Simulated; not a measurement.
# Hf_Li (+1) in a 54-atom cell of LiF (Fm-3m)

Aim: the structure, spin and electronic states of Hf_Li in LiF (Fm-3m) with charge +1. The model is a cell of 54 host atoms with 1 Li taken out and 1 Hf put in.

Main program and level: unnamed code; plane-wave PAW DFT, PBEsol; relaxation and single points of a defect supercell at fixed charge in a uniform background.

### Step 1. The starting structure

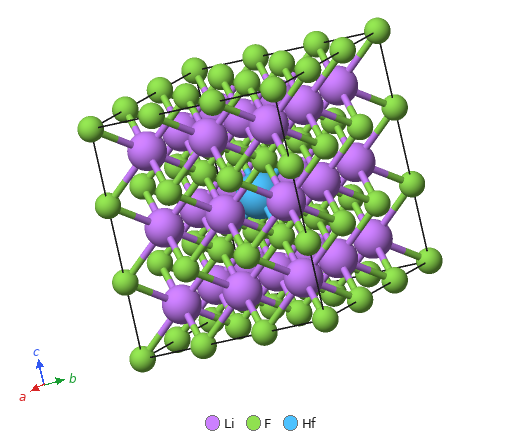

Start, viewed slightly off an axis; lithium purple, fluorine green, hafnium blue. Bonds to atoms that aren't drawn are left out. Some periodic images of atoms are drawn too.

The cell holds 54 atoms: 26 Li, 27 F and 1 Hf. Its edges and angles: a = 8.499 Å, b = 8.499 Å, c = 8.499 Å, α = 60.0°, β = 60.0°, γ = 60.0°. It derives from LiF (space group Fm-3m). Nearest the centre at fractional (0.667, 0.667, 0.333): Hf51 at 0.00 Å, F28 at 2.00 Å, F34 at 2.00 Å, F32 at 2.00 Å, F44 at 2.00 Å, F46 at 2.00 Å, F50 at 2.00 Å, Li13 at 2.83 Å. The cell carries charge +1.

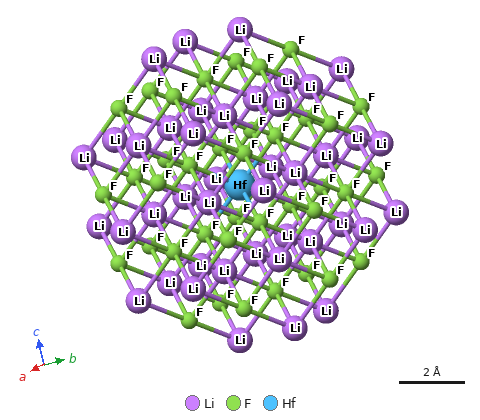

The atoms within 5 Å of the centre.

Coordinates:

```xyz
54
Lattice="0.0000 6.0099 6.0099 6.0099 0.0000 6.0099 6.0099 6.0099 0.0000" Properties=species:S:1:pos:R:3 pbc="T T T"
Li    0.0000    0.0000    0.0000
F     2.0033    2.0033    2.0033
Li    2.0033    2.0033    0.0000
F     4.0066    4.0066    2.0033
Li    4.0066    4.0066    0.0000
F     6.0099    6.0099    2.0033
Li    2.0033    0.0000    2.0033
F     4.0066    2.0033    4.0066
Li    4.0066    2.0033    2.0033
F     6.0099    4.0066    4.0066
Li    6.0099    4.0066    2.0033
F     8.0132    6.0099    4.0066
Li    4.0066    0.0000    4.0066
F     6.0099    2.0033    6.0099
Li    6.0099    2.0033    4.0066
F     8.0132    4.0066    6.0099
Li    8.0132    4.0066    4.0066
F    10.0165    6.0099    6.0099
Li    0.0000    2.0033    2.0033
F     2.0033    4.0066    4.0066
Li    2.0033    4.0066    2.0033
F     4.0066    6.0099    4.0066
Li    4.0066    6.0099    2.0033
F     6.0099    8.0132    4.0066
Li    2.0033    2.0033    4.0066
F     4.0066    4.0066    6.0099
Li    4.0066    4.0066    4.0066
F     6.0099    6.0099    6.0099
Li    6.0099    6.0099    4.0066
F     8.0132    8.0132    6.0099
Li    4.0066    2.0033    6.0099
F     6.0099    4.0066    8.0132
Li    6.0099    4.0066    6.0099
F     8.0132    6.0099    8.0132
Li    8.0132    6.0099    6.0099
F    10.0165    8.0132    8.0132
Li    0.0000    4.0066    4.0066
F     2.0033    6.0099    6.0099
Li    2.0033    6.0099    4.0066
F     4.0066    8.0132    6.0099
Li    4.0066    8.0132    4.0066
F     6.0099   10.0165    6.0099
Li    2.0033    4.0066    6.0099
F     4.0066    6.0099    8.0132
Li    4.0066    6.0099    6.0099
F     6.0099    8.0132    8.0132
Li    6.0099    8.0132    6.0099
F     8.0132   10.0165    8.0132
Li    4.0066    4.0066    8.0132
F     6.0099    6.0099   10.0165
Hf    6.0099    6.0099    8.0132
F     8.0132    8.0132   10.0165
Li    8.0132    8.0132    8.0132
F    10.0165   10.0165   10.0165
```

Known beforehand: the electronic dielectric constant, 2.09, and the static one, 9.46, from a response run on this crystal (DFPT, PBEsol) at that run's own cell.

The cell's shortest repeat is 8.5 Å.

### Step 2. Geometry, PBEsol

Random displacements of about 0.05 Å break the site symmetry at the start, so that the relaxation can reach a distorted minimum if there is one. Forces are taken at one point at (¼, ¼, ¼). The cell holds 1 electron fewer than the neutral one, with a uniform background that keeps it neutral on the whole.

A first try with fixed occupations did not converge (60 cycles in all, 15 s). This run has a Fermi–Dirac width of 0.01 eV.

Input file qp1.relax_smeared/input.yaml:

```yaml
crystal:
  lattice:
    - [0.0, 2.00329385, 2.00329385]
    - [2.00329385, 0.0, 2.00329385]
    - [2.00329385, 2.00329385, 0.0]
  atoms:
    - { symbol: Li, position: [0.0, 0.0, 0.0] }
    - { symbol: F, position: [0.5, 0.5, 0.5] }
  supercell: [3, 3, 3]
  defects: [{ substitution: { at: 50, symbol: Hf } }]
total_charge: 1
basis:
  ecutwfc: 420
  xc_grid: 2
hamiltonian:
  xc: pbesol
  pseudopotentials: { kind: paw, paw: { folder: soft_1 }, xc_functional: pbe }
kpoints:
  mp_grid: { grid: [1, 1, 1], shift: [0.25, 0.25, 0.25] }
scf:
  occupations: { method: fermi_dirac, width: 0.01 }
  max_iter: 60
output:
  forces: true
  charged_corrections: { epsilon: 2.09, static_epsilon: 9.46 }
relax:
  f_tol: 0.02
  max_steps: 80
  random_displacement: { amplitude: 0.05, seed: 218 }
checkpoint:
  write: "../qp1.relax_smeared.run"
  compress: false
  write_wavefunctions: true
  write_every: 100000
```

Run with:

```
> dft run input.yaml --threads 4 --pin off --max-ram 7536MiB --backend cpu --events-out ev --progress --plain --runs-dir out
```

Numbers of over 12 decimals in the logs are rounded to 6 here.

What it wrote:

```text
[... repeated set-up lines and file paths are left out, and long positions are rounded to six places ...]
Engine: dft, aarch64-unknown-linux-gnu
Pseudopotentials: kind: paw
Pseudopotential: Li, paw, valence charge 3, recommended cutoff 420 eV (normal), soft_1/Li.paw
Pseudopotential: F, paw, valence charge 7, recommended cutoff 420 eV (normal), soft_1/F.paw
Pseudopotential: Hf, paw, valence charge 26, recommended cutoff 420 eV (normal), soft_1/Hf.paw
Functional definition: PBEsol
  exchange = pbesol_x
  correlation = pbesol_c
Crystal: 54 atoms, lattice volume = 434.138 Å³
Basis set: ecut = 420 eV, 8441 PW (Γ), exchange–correlation on 120×120×120 points (8 copies of the dense FFT grid, shifted against one another)
Bands: 200, of which v1, the nominal top of the filled ones, is band 146 counted from 1 (145 counted from 0)
Symmetry: 1 space group operations
k-points: 1
Non-local potential: Li, projectors of the file, l = 0: 3, l = 1: 2, l = 2: 1
Non-local potential: F, projectors of the file, l = 0: 2, l = 1: 2, l = 2: 1
Non-local potential: Hf, projectors of the file, l = 0: 3, l = 1: 2, l = 2: 2, l = 3: 3
PAW form: soft (Blöchl's): semilocal exchange-correlation on the pseudo side does not see the compensation charge
PAW frozen core: F, regenerated for the run's functional, and the local potential with it (the file was generated under x = pbe(κ = 0.804, μ = 0.219515), c = pbe(β = 0.066725))
PAW frozen core: Hf, regenerated for the run's functional, and the local potential with it (the file was generated under x = pbe(κ = 0.804, μ = 0.219515), c = pbe(β = 0.066725))
PAW one-centre angular grid: Li, 110 points (default); XC on 64 Gauss nodes
PAW one-centre angular grid: F, 110 points (default); XC on 64 Gauss nodes
PAW one-centre angular grid: Hf, 590 points (default); XC on 64 Gauss nodes
Initial density: superposition of atomic densities (chi_scale 0.1, normalization cell, long waves kept (reshape's long-wave potential 0.86 eV rms))
Initial wavefunctions: pseudopotential atomic-orbital guess
Functional: x = pbesol(κ = 0.804, μ = 0.123457), c = pbesol(β = 0.046)
SCF iter   1: F=—  HF=-42683.132111 eV  |F-HF|=—  |Δ(HF+E_count)|=         —  Δρ=2.92e-1  dr2=9.17e2  ethr=3.10e-3  ⟨swp⟩=5.0  Hψ=883  notcnv=0  defer=22
preconditioner: auto → Resta (q_TF=auto, 2.554 Å⁻¹)  ε∞=3.1  [insulator: Δε(μ)=0.035 eV  Ē_g=17.805 eV  σ=0.010 eV  W_gap=0.70  n_scr=112 (ndim 8)  ℏωp=26.1 eV  f_vac=0.000  D(μ)=50.71/eV (n_scr^D=724)  ε∞_Penn≈3.1]
SCF iter   2: F=—  HF=-42590.607135 eV  |F-HF|=—  |Δ(HF+E_count)|=    9.25e1  Δρ=7.40e-2  dr2=3.79e1  ethr=3.10e-3  ⟨swp⟩=5.0  Hψ=529  notcnv=0  defer=46
SCF iter   3: F=—  HF=-42570.076600 eV  |F-HF|=—  |Δ(HF+E_count)|=    2.05e1  Δρ=4.64e-2  dr2=1.07e1  ethr=3.10e-3  ⟨swp⟩=4.0  Hψ=475  notcnv=0  defer=50
SCF iter   4: F=—  HF=-42569.891964 eV  |F-HF|=—  |Δ(HF+E_count)|=   1.85e-1  Δρ=3.10e-2  dr2=2.75e0  ethr=3.10e-3  ⟨swp⟩=4.0  Hψ=396  notcnv=0  defer=43
SCF iter   5: F=—  HF=-42570.521376 eV  |F-HF|=—  |Δ(HF+E_count)|=   6.29e-1  Δρ=2.57e-2  dr2=1.88e0  ethr=9.41e-4  ⟨swp⟩=2.0  Hψ=387  notcnv=0  defer=43
SCF iter   6: F=—  HF=-42570.701611 eV  |F-HF|=—  |Δ(HF+E_count)|=   1.80e-1  Δρ=2.02e-2  dr2=1.68e0  ethr=6.45e-4  ⟨swp⟩=3.0  Hψ=324  notcnv=0  defer=43
SCF iter   7: F=—  HF=-42570.555980 eV  |F-HF|=—  |Δ(HF+E_count)|=   1.46e-1  Δρ=1.85e-2  dr2=1.31e0  ethr=5.75e-4  ⟨swp⟩=3.0  Hψ=322  notcnv=0  defer=43
SCF iter   8: F=—  HF=-42570.521747 eV  |F-HF|=—  |Δ(HF+E_count)|=   3.42e-2  Δρ=1.35e-2  dr2=6.29e-1  ethr=4.48e-4  ⟨swp⟩=3.0  Hψ=168  notcnv=0  defer=43
SCF iter   9: F=—  HF=-42570.473938 eV  |F-HF|=—  |Δ(HF+E_count)|=   4.78e-2  Δρ=9.72e-3  dr2=3.21e-1  ethr=2.15e-4  ⟨swp⟩=3.0  Hψ=172  notcnv=0  defer=43
SCF iter  10: F=—  HF=-42570.455752 eV  |F-HF|=—  |Δ(HF+E_count)|=   1.82e-2  Δρ=7.77e-3  dr2=2.08e-1  ethr=1.10e-4  ⟨swp⟩=1.0  Hψ=157  notcnv=0  defer=43
SCF iter  11: F=—  HF=-42570.486178 eV  |F-HF|=—  |Δ(HF+E_count)|=   3.04e-2  Δρ=1.43e-2  dr2=5.79e-1  ethr=7.11e-5  ⟨swp⟩=4.0  Hψ=323  notcnv=0  defer=43  recentre
SCF iter  12: F=—  HF=-42570.449878 eV  |F-HF|=—  |Δ(HF+E_count)|=   3.63e-2  Δρ=5.06e-3  dr2=7.68e-2  ethr=7.11e-5  ⟨swp⟩=3.0  Hψ=168  notcnv=0  defer=43
SCF iter  13: F=—  HF=-42570.451916 eV  |F-HF|=—  |Δ(HF+E_count)|=   2.04e-3  Δρ=6.93e-3  dr2=1.42e-1  ethr=2.63e-5  ⟨swp⟩=3.0  Hψ=174  notcnv=0  defer=43
SCF iter  14: F=—  HF=-42570.449114 eV  |F-HF|=—  |Δ(HF+E_count)|=   2.80e-3  Δρ=5.21e-3  dr2=8.17e-2  ethr=2.63e-5  ⟨swp⟩=2.0  Hψ=158  notcnv=0  defer=43
SCF iter  15: F=—  HF=-42570.448434 eV  |F-HF|=—  |Δ(HF+E_count)|=   6.80e-4  Δρ=4.64e-3  dr2=6.82e-2  ethr=2.63e-5  ⟨swp⟩=2.0  Hψ=160  notcnv=0  defer=43
SCF iter  16: F=—  HF=-42570.447239 eV  |F-HF|=—  |Δ(HF+E_count)|=   1.19e-3  Δρ=2.54e-3  dr2=1.93e-2  ethr=2.34e-5  ⟨swp⟩=1.0  Hψ=157  notcnv=0  defer=43
SCF iter  17: F=—  HF=-42570.446815 eV  |F-HF|=—  |Δ(HF+E_count)|=   4.25e-4  Δρ=1.70e-3  dr2=8.56e-3  ethr=6.60e-6  ⟨swp⟩=3.0  Hψ=161  notcnv=0  defer=43
SCF iter  18: F=—  HF=-42570.447034 eV  |F-HF|=—  |Δ(HF+E_count)|=   2.19e-4  Δρ=3.88e-4  dr2=4.34e-4  ethr=2.93e-6  ⟨swp⟩=2.0  Hψ=201  notcnv=0  defer=43
SCF iter  19: F=—  HF=-42570.447020 eV  |F-HF|=—  |Δ(HF+E_count)|=   1.32e-5  Δρ=1.11e-4  dr2=4.47e-5  ethr=1.49e-7  ⟨swp⟩=1.0  Hψ=157  notcnv=0  defer=43
SCF iter  20: F=—  HF=-42570.447028 eV  |F-HF|=—  |Δ(HF+E_count)|=   7.46e-6  Δρ=3.04e-4  dr2=2.58e-4  ethr=1.53e-8  ⟨swp⟩=2.0  Hψ=305  notcnv=0  defer=43  recentre
SCF iter  21: F=—  HF=-42570.447022 eV  |F-HF|=—  |Δ(HF+E_count)|=   5.93e-6  Δρ=1.37e-4  dr2=5.41e-5  ethr=1.53e-8  ⟨swp⟩=2.0  Hψ=304  notcnv=0  defer=43
SCF iter  22: F=—  HF=-42570.447019 eV  |F-HF|=—  |Δ(HF+E_count)|=   2.49e-6  Δρ=5.86e-5  dr2=1.04e-5  ethr=1.53e-8  ⟨swp⟩=1.0  Hψ=157  notcnv=0  defer=43
SCF iter  23: F=-42570.447018 eV  HF=-42570.447019 eV  |F-HF|=6.50e-7  |Δ(HF+E_count)|=   6.98e-7  Δρ=2.09e-5  dr2=1.23e-6  ethr=3.42e-9  ⟨swp⟩=3.0  Hψ=499  notcnv=0
SCF 1 converged in 23 iterations: F = -42570.447018 eV  dr2 = 1.23e-6
  greatest PAW one-centre occupation: 1.000 electrons in one spin orbital (limit 2), on the Li atom at site 14 (counted from 0), in its partial waves of l = 0
relax step   1: F+E_penalty+E_count = -42570.44701810 eV  Δ(F+E_penalty+E_count) = +0.000e0 eV  max|allowed force component| = 4.218e0 eV/Å  Δτ_max = 0.0000 Å  (23 SCF iters, dr2 threshold 1.00e-5 eV, accepted)
[... the SCF cycles and remarks between the steps are left out from here to the last step ...]
relax step   2: F+E_penalty+E_count = -42572.25827007 eV  Δ(F+E_penalty+E_count) = -1.811e0 eV  max|allowed force component| = 9.277e-1 eV/Å  Δτ_max = 0.1273 Å  (15 SCF iters, dr2 threshold 1.00e-4 eV, accepted)
relax step   3: F+E_penalty+E_count = -42572.86486794 eV  Δ(F+E_penalty+E_count) = -6.066e-1 eV  max|allowed force component| = 6.503e-1 eV/Å  Δτ_max = 0.1833 Å  (17 SCF iters, dr2 threshold 5.38e-5 eV, accepted)
relax step   4: F+E_penalty+E_count = -42572.95932626 eV  Δ(F+E_penalty+E_count) = -9.446e-2 eV  max|allowed force component| = 1.011e0 eV/Å  Δτ_max = 0.2000 Å  (7 SCF iters, dr2 threshold 2.64e-5 eV, accepted)
relax step   5: F+E_penalty+E_count = -42573.14087093 eV  Δ(F+E_penalty+E_count) = -1.815e-1 eV  max|allowed force component| = 5.080e-1 eV/Å  Δτ_max = 0.0684 Å  (6 SCF iters, dr2 threshold 1.00e-4 eV, accepted)
relax step   6: F+E_penalty+E_count = -42573.17687558 eV  Δ(F+E_penalty+E_count) = -3.600e-2 eV  max|allowed force component| = 6.689e-1 eV/Å  Δτ_max = 0.2000 Å  (6 SCF iters, dr2 threshold 6.52e-5 eV, accepted)
relax step   7: F+E_penalty+E_count = -42573.26596300 eV  Δ(F+E_penalty+E_count) = -8.909e-2 eV  max|allowed force component| = 1.930e-1 eV/Å  Δτ_max = 0.0781 Å  (6 SCF iters, dr2 threshold 1.00e-4 eV, accepted)
relax step   8: F+E_penalty+E_count = -42573.29303724 eV  Δ(F+E_penalty+E_count) = -2.707e-2 eV  max|allowed force component| = 1.712e-1 eV/Å  Δτ_max = 0.0416 Å  (6 SCF iters, dr2 threshold 3.10e-6 eV, accepted)
relax step   9: F+E_penalty+E_count = -42573.29447617 eV  Δ(F+E_penalty+E_count) = -1.439e-3 eV  max|allowed force component| = 2.599e-1 eV/Å  Δτ_max = 0.1358 Å  (7 SCF iters, dr2 threshold 2.44e-6 eV, accepted)
relax step  10: F+E_penalty+E_count = -42573.29927688 eV  Δ(F+E_penalty+E_count) = -4.801e-3 eV  max|allowed force component| = 2.515e-1 eV/Å  Δτ_max = 0.0355 Å  (6 SCF iters, dr2 threshold 5.32e-5 eV, accepted)
relax step  11: F+E_penalty+E_count = -42573.32867444 eV  Δ(F+E_penalty+E_count) = -2.940e-2 eV  max|allowed force component| = 6.726e-2 eV/Å  Δτ_max = 0.0513 Å  (6 SCF iters, dr2 threshold 5.92e-5 eV, accepted)
relax step  12: F+E_penalty+E_count = -42573.33222312 eV  Δ(F+E_penalty+E_count) = -3.549e-3 eV  max|allowed force component| = 4.947e-2 eV/Å  Δτ_max = 0.0159 Å  (8 SCF iters, accepted)
relax step  13: F+E_penalty+E_count = -42573.33320107 eV  Δ(F+E_penalty+E_count) = -9.779e-4 eV  max|allowed force component| = 2.367e-2 eV/Å  Δτ_max = 0.0105 Å  (8 SCF iters, accepted)
SCF iter   1: F=—  HF=-42573.333149 eV  |F-HF|=—  |Δ(HF+E_count)|=         —  Δρ=5.12e-4  dr2=7.64e-4  ethr=7.00e-6  ⟨swp⟩=5.0  Hψ=410  notcnv=0  defer=42
SCF iter   2: F=—  HF=-42573.332965 eV  |F-HF|=—  |Δ(HF+E_count)|=   1.84e-4  Δρ=1.65e-4  dr2=4.83e-5  ethr=2.62e-7  ⟨swp⟩=2.0  Hψ=379  notcnv=0  defer=50
SCF iter   3: F=—  HF=-42573.333473 eV  |F-HF|=—  |Δ(HF+E_count)|=   5.08e-4  Δρ=5.67e-5  dr2=6.67e-6  ethr=1.65e-8  ⟨swp⟩=2.0  Hψ=299  notcnv=0  defer=50
SCF iter   4: F=—  HF=-42573.333479 eV  |F-HF|=—  |Δ(HF+E_count)|=   5.71e-6  Δρ=3.63e-5  dr2=3.45e-6  ethr=2.28e-9  ⟨swp⟩=2.0  Hψ=298  notcnv=0  defer=50
SCF iter   5: F=—  HF=-42573.333478 eV  |F-HF|=—  |Δ(HF+E_count)|=   3.03e-7  Δρ=6.39e-6  dr2=1.55e-7  ethr=1.18e-9  ⟨swp⟩=2.0  Hψ=296  notcnv=0  defer=50
SCF iter   6: F=-42573.333478 eV  HF=-42573.333478 eV  |F-HF|=2.68e-8  |Δ(HF+E_count)|=   4.23e-8  Δρ=2.49e-6  dr2=2.97e-8  ethr=3.42e-11  ⟨swp⟩=4.0  Hψ=585  notcnv=0
SCF 14 converged in 6 iterations: F = -42573.333478 eV  dr2 = 2.97e-8
relax step  14: F+E_penalty+E_count = -42573.33347834 eV  Δ(F+E_penalty+E_count) = -2.773e-4 eV  max|allowed force component| = 7.330e-3 eV/Å  Δτ_max = 0.0026 Å  (6 SCF iters, accepted)
NSCF: frozen V_eff on 1 k-points
the band table was solved once a step of the walk had ended and its energy, with any forces and stress, was formed, with the checks that follow a solve (843 applications of the Hamiltonian). They found nothing against the state; [...]
SCF converged after 6 iterations
Free energy (F): -42573.333478 eV
Harris-Foulkes:  -42573.333478 eV  (|F-HF|=2.68e-8)
Internal energy: -42573.333478 eV  (E = F + TS)
E sigma→0 (E₀):  -42573.333478 eV
Fermi energy:    9.052875 eV
--- Per-component energies (eV) ---
  E_band       = -3157.083261
  E_kinetic    = 6220.480563
  E_local      = -26229.210208  (includes V_loc(G=0)·N_el)
  E_nonlocal   = 1928.871863
  E_hartree    = 10307.817820
  E_xc         = -2568.219821
  E_vxc        = -3230.814205  (∫ρ·V_xc dr)
  E_paw        = -13520.475467  (= ΣΔE_a)
  E_vpaw       = -2462.081398  (= ΣTr[D̂ρ^β])
  E_aug_tail   = 0.025622  (compensation charges beyond the density's cutoff)
  E_ewald      = -18715.020860
  E_core_change = 2.397008  (= ΣΔE_core)
  E_smearing   = -0.000000  (= −TS)
  E_closure    = 0.000000  (closes the sum)
  E_deformation_potential = 16.720088  (in the stress; not in F)
  Σ components = -42573.333478   (vs F -42573.333478, Δ=0.00e0)
--- Forces (eV/Å), atoms counted from 1 ---
  atom   1  Li    -0.00164541    -0.00079312     0.00112921
  atom   2  F      0.00081645     0.00159848    -0.00049113
  [... 25 atoms left out ...]
  atom  28  F     -0.00400099     0.00107160    -0.00296276
  [... 3 atoms left out ...]
  atom  32  F      0.00037357    -0.00196407     0.00409674
  [... 1 atom left out ...]
  atom  34  F      0.00732718     0.00202818     0.00005621
  atom  35  Li     0.00037586     0.00156848     0.00406799
  [... 8 atoms left out ...]
  atom  44  F     -0.00722308    -0.00161221     0.00015713
  [... 1 atom left out ...]
  atom  46  F     -0.00094544     0.00129330    -0.00234238
  atom  47  Li     0.00015474    -0.00157928     0.00301039
  [... 2 atoms left out ...]
  atom  50  F      0.00277875    -0.00306293     0.00341425
  atom  51  Hf    -0.00124932     0.00036516    -0.00078427
  [... 1 atom left out ...]
  atom  53  Li     0.00168131    -0.00245892     0.00164202
  [... 1 atom left out ...]
  max |Σ_I F_I| component: 1.66e-4 eV/Å
--- Charged-cell corrections in eV (Makov–Payne, q = +1.000 e, ε = 9.460) ---
  F (periodic)     = -42573.333478  (uncorrected; the corrections below are reported, never added to it)
  E_corr1          = +0.290309  (monopole, q²α_M/2εL)
  F Makov-Payne    = -42573.043169  (F + E_corr1; no measured alignment; for a localised charge, not one spread in a band: unchecked)
  no potential alignment in this run, which stands beside a crystal: run the host's input off dft write-host-input, and read the two finished runs by dft place-levels (neither reads a slab, a wire or a sheet, whose cell leaves a vacuum)
--- Band table (eV) ---
  k-point 0: bands = ["-55.4410", "-38.2765", "-38.2595", "-38.2497", [... 192 left out ...] "19.0804", "19.2712", "19.4238", "19.7765"]
--- Relaxed structure (14 steps of the walk, 14 accepted, 0 SCFs on fresh bases) ---
  F+E_penalty+E_count = -42573.33347834 eV   max|allowed force component| = 7.330e-3 eV/Å
  atoms:
    - { symbol: Li, position: [0.004067, 0.003679, -0.000658] }
    - { symbol: F, position: [0.166775, 0.166625, 0.165140] }
    [... 25 atoms left out ...]
    - { symbol: F, position: [0.493764, 0.494116, 0.467424] }
    [... 3 atoms left out ...]
    - { symbol: F, position: [0.455746, 0.839391, 0.198347] }
    [... 1 atom left out ...]
    - { symbol: F, position: [0.494363, 0.877648, 0.467927] }
    - { symbol: Li, position: [0.322465, 0.663527, 0.683784] }
    [... 8 atoms left out ...]
    - { symbol: F, position: [0.839913, 0.455914, 0.198372] }
    [... 1 atom left out ...]
    - { symbol: F, position: [0.878066, 0.494206, 0.468239] }
    - { symbol: Li, position: [0.664014, 0.322278, 0.683807] }
    [... 2 atoms left out ...]
    - { symbol: F, position: [0.840739, 0.839559, 0.199304] }
    - { symbol: Hf, position: [0.667320, 0.667167, 0.332537] }
    [... 1 atom left out ...]
    - { symbol: Li, position: [0.664365, 0.663407, 0.683530] }
    [... 1 atom left out ...]
```

The job ended after 68 s (4 threads of Arm Neoverse V1, shared host; peak memory 0.88 GiB).

(Part 1 of 2 ends here.)

[Logs are printed without paths, hosts, clocks, repeated set-up lines and the standing remarks that a program may print on its own settings, such as how far it seeks lower states.]

[Hosts, paths, dates, database ids (printed as entryN), source tags and the programs' standing remarks are cut or masked in the printed files.]

[A defect's name tells the site on which it was built; relaxed atoms can leave that site.]

[For some hosts the program warned that the k-mesh of the response run may be too coarse for force constants and the static dielectric constant; such warnings are not shown here.]
